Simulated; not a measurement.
AlGeBH$_{4}$: single-point calculation

- system: AlGeBH$_{4}$
- method: RKS PBE-D4/def2-TZVPP

The geometry is a minimum found at another level. The geometry comes from this level: PBE0-D4/def2-TZVP.

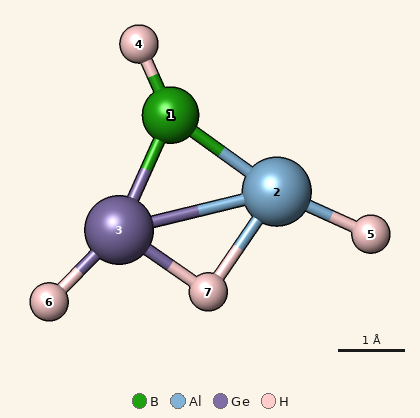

Fig. 1: The structure (ball-and-stick view, seen at a tilt; atoms are numbered from 1 in the order of the input). Sticks mark near contacts.

## Input file
```yaml
crystal:
  periodic: [false, false, false]
  atoms:
    - {symbol: B, position_ang: [-1.296176, -0.083082, -0.345494]}
    - {symbol: Al, position_ang: [0.496945, -0.153136, -1.226026]}
    - {symbol: Ge, position_ang: [-0.133500, 0.153805, 1.163841]}
    - {symbol: H, position_ang: [-2.477033, -0.128156, -0.428827]}
    - {symbol: H, position_ang: [1.747960, -0.247792, -2.186214]}
    - {symbol: H, position_ang: [0.320999, 0.364247, 2.615229]}
    - {symbol: H, position_ang: [1.340805, 0.094094, 0.407492]}
basis:
  gaussian: {orbitals: def2-TZVPP}
hamiltonian: {xc: pbe, dispersion: d4}
```

Machine: 2 threads of Arm Neoverse V1, 23 GiB of memory available, shared host.

Launch command:
```bash
dft run in.yaml --threads 2 --pin off --events-out ev --progress --plain --max-ram 4352MiB
```

## Output
```
Functional definition: PBE
  name "PBE"
  cite "Perdew, Burke & Ernzerhof, Phys. Rev. Lett. 77, 3865 (1996) doi:10.1103/PhysRevLett.77.3865"
  parent pbe
  parameter kappa = 0.804
  parameter beta = 0.06672455060314922
  exchange = pbe_x(kappa = kappa, mu = beta*pi^2/3)
  correlation = pbe_c(beta = beta)
1032 factors; their error is unknown
mean field evaluation 1: about -63829.5102 eV, gradient 6.4e1 eV
mean field evaluation 2: about -63747.2315 eV, gradient 1.3e2 eV
mean field evaluation 4: about -63840.4760 eV, gradient 1.5e1 eV
mean field evaluation 8: about -63841.5370 eV, gradient 1.6e-1 eV
mean field evaluation 16: about -63841.5194 eV, gradient 8.1e-5 eV
mean field -63841.51939945 eV, -2346.1325645937 hartree, gradient 8.9e-5 eV, S^2 0.000000; 0 other end points of the search recorded, 0 dependent functions left out
reference -63841.51944138 eV, -2346.1325661347 hartree; 27, 27 occupied and 150, 150 virtual orbitals, 1032 factors
Total energy: -63841.65223868 eV, -2346.1374463454 hartree
```

## Summary

| quantity | value |
| --- | --- |
| outcome | converged |
| total energy | −63841.6522 eV |
| mean-field energy | −63841.5194 eV |
| dispersion energy | −0.1328 eV |
| SCF solution under orbital rotations | stable |
| wall time | 2.6 s (CPU time 4.6 s) |
| peak memory | 0.2 GiB |
